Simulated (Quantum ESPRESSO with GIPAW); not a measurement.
# ¹H NMR spectrum of LiNH₂, calculated

LiNH₂, monoclinic, space group Cc (No. 9). The magnetic shielding tensors come from a GIPAW calculation (PBEsol, Quantum ESPRESSO), after the atoms had been relaxed in the given cell. Shifts (zero: tetramethylsilane) follow from the shieldings by a line fitted to 11 measured values of other solids, which scatter about it by 0.6 ppm. The spectrum is drawn from the tensors for spinning at 50 kHz in 18.8 T, with lines 0.50 ppm wide; couplings between nuclei are left out.

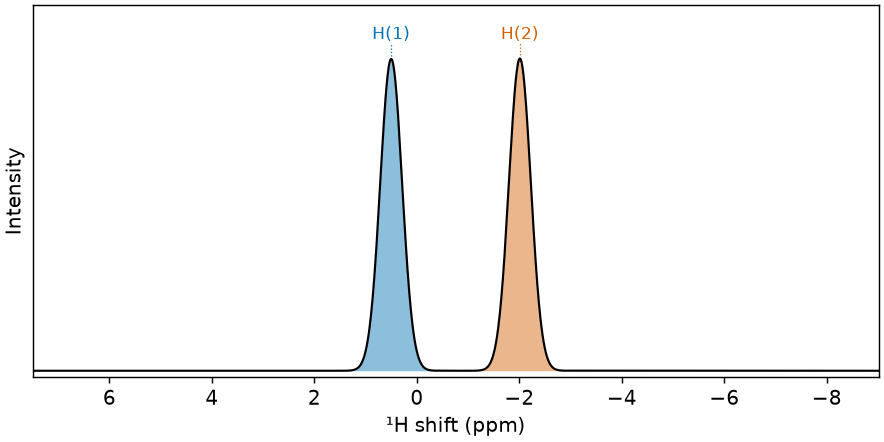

| site | neighbours | atoms in the computed cell | shift (ppm) |
| --- | --- | --- | --- |
| H(1) | one N at 1.04 Å, with a hydrogen bond to N at 2.27 Å | 2 | 0.50 |
| H(2) | one N at 1.04 Å | 2 | −2.01 |

The areas stand as 1 : 1, as the numbers of atoms on the sites do. The scale runs to the left, so the line farthest to the right belongs to the most shielded site, H(2). NMR of LiNH₂ has been measured on another structure (I4̄).

Wall times in the study that this comes from, which may hold more runs than are used here (PBEsol, LiH2N, 8 atoms, k-mesh 6×6×4, cutoff 55 Ry), all on 4 MPI ranks of Arm Neoverse V1, shared host:

| program | run | wall time |
| --- | --- | --- |
| Quantum ESPRESSO's pw.x | SCF | 17 s |
| Quantum ESPRESSO's gipaw.x | NMR shieldings | 4.6 min |

Each time is that of one step. Some steps read the files of earlier runs, which need not all be listed here.

[This study's Quantum ESPRESSO runs used a patched development version (8.0dev).]
